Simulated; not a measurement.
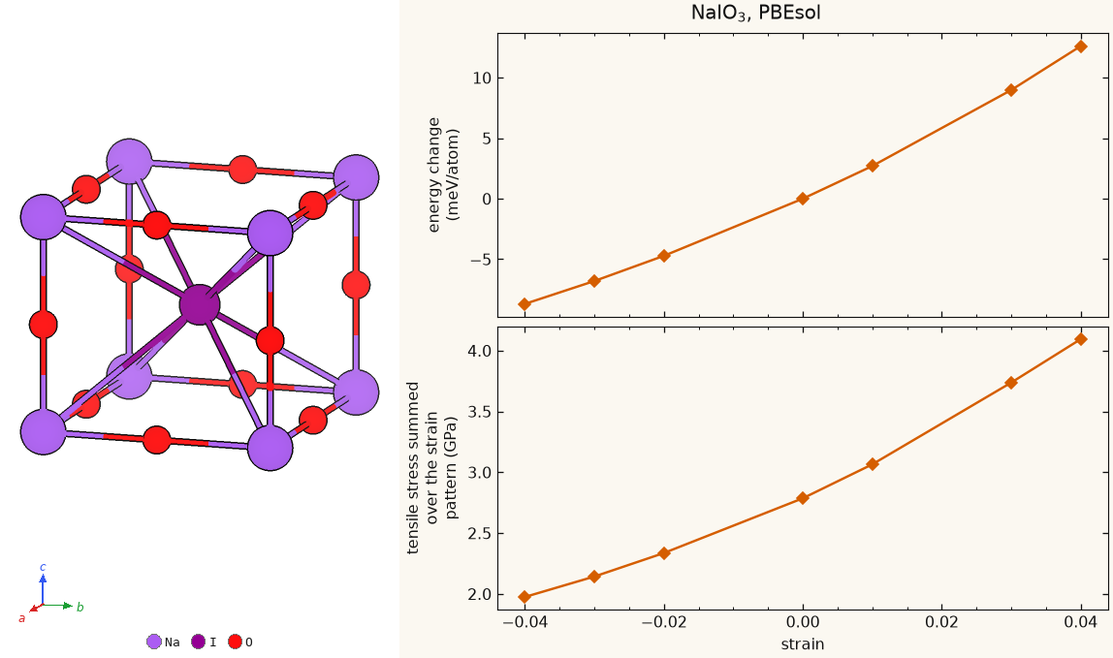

The plot gives the computed energy change and tensile stress summed over the strain pattern against strain for NaIO₃, space group Cmmm (No. 65). The cell is drawn beside the plot.

The given structure:
```
CELL_PARAMETERS angstrom
2.87500 -3.18500 0.00000
2.87500 3.18500 0.00000
0.00000 0.00000 4.05000
ATOMIC_POSITIONS crystal
Na 0.00000 0.00000 0.00000
I 0.50000 0.50000 0.50000
O 0.00000 0.00000 0.50000
O 0.00000 0.50000 0.00000
O 0.50000 0.00000 0.00000
```

Method: homogeneous strain of a crystal along one Voigt pattern with engineering shear, fractional coordinates fixed, by plane-wave density functional theory with PAW datasets, free energies less that of the undisturbed cell; scalar-relativistic. Level: PBEsol, collinear spin.

wave cutoff 420 eV; k mesh 12×12×12; occupations Gaussian; smearing width 0.15 eV; k shift (0, 0, 0) (mesh steps); start as given; strain pattern (0, 1, 0, 0, 0, 0) (xx yy zz yz xz xy with engineering shear).

Is the starting structure at a minimum along this coordinate?

Answer. No: the energy falls towards negative values, so the start isn't a stationary minimum along this path.

What does the energy change do across the range?

Answer. It rises from −8.69 meV/atom at strain −0.04 to 12.61 meV/atom at 0.04.

Read off the course of the tensile stress summed over the strain pattern.

Answer. It rises from 1.975 GPa at strain −0.04 to 4.094 GPa at 0.04.

Which elastic constant follows from the slope of the stress, and how large is it?

Answer. The slope of stress against strain at the start, which at zero pressure is the clamped-ion constant C22, is 26.2 GPa.

What does the calculation give for the second derivative of tensile stress?

Answer. 310 GPa.

Limits of the calculation: reference crystal is not relaxed; state may not be the lowest.

Time and hardware: 7 of the runs behind this (PBEsol single point; inputs of 5 atoms) needed 2.2 to 3.1 min of wall time each (median 2.2 min), on one thread of Arm Neoverse V1. Launch command: `dft run input.yaml --threads 1 --pin off --max-ram 2560MiB --backend cpu --events-out ev --progress --plain --runs-dir out`. The hosts were shared, and the program was a development build.
